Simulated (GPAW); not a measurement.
# Bands of CaO₂ along high-symmetry lines

CaO₂ (space group I4/mmm, No. 139), a = 3.280 Å and c = 6.715 Å. The bands below were taken from an LDA calculation by GPAW (a plane-wave cutoff of 600 eV). Dots are the computed points. Zero is the top of the valence band.

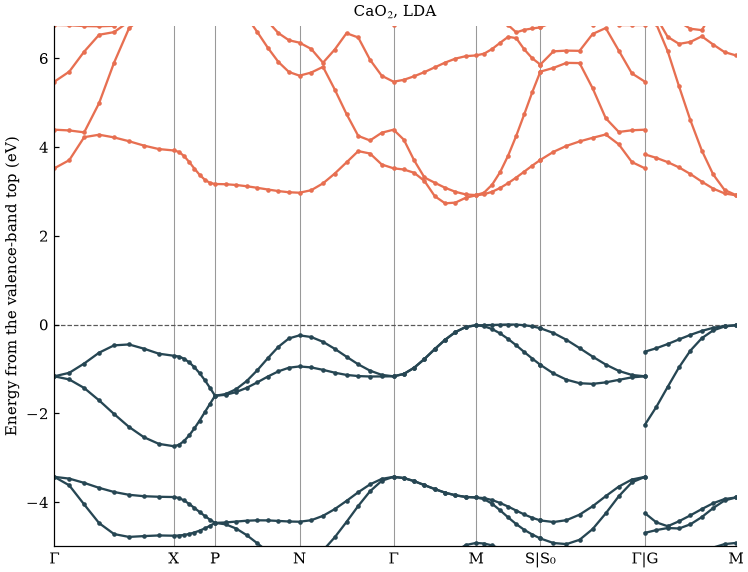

Along this path the valence-band top lies between M and S (about 50 % of the way from M) and the conduction-band bottom between M and Γ (about 38 % of the way from M). That makes an indirect gap of 2.73 eV. Vertical transitions start at 2.91 eV, between M and Γ (about 13 % of the way from M). The uppermost set of filled bands, two in number, spans 2.7 eV on these lines. Gaps from LDA tend to fall short of measured ones, often by a third or more. Whether CaO₂ takes this structure at room conditions isn't tested here.

Measured cost of this study's runs, whether or not they are used above (GPAW, LDA, CaO2, 3 atoms, cutoff 600 eV), all on 4 MPI ranks of Arm Neoverse V1, shared host:

| run | k-mesh | wall time |
| --- | --- | --- |
| SCF | 10×10×10 | 16 s |
| bands | – | 12 s |

Each time is that of one step. Some steps read the files of earlier runs, which need not all be listed here.
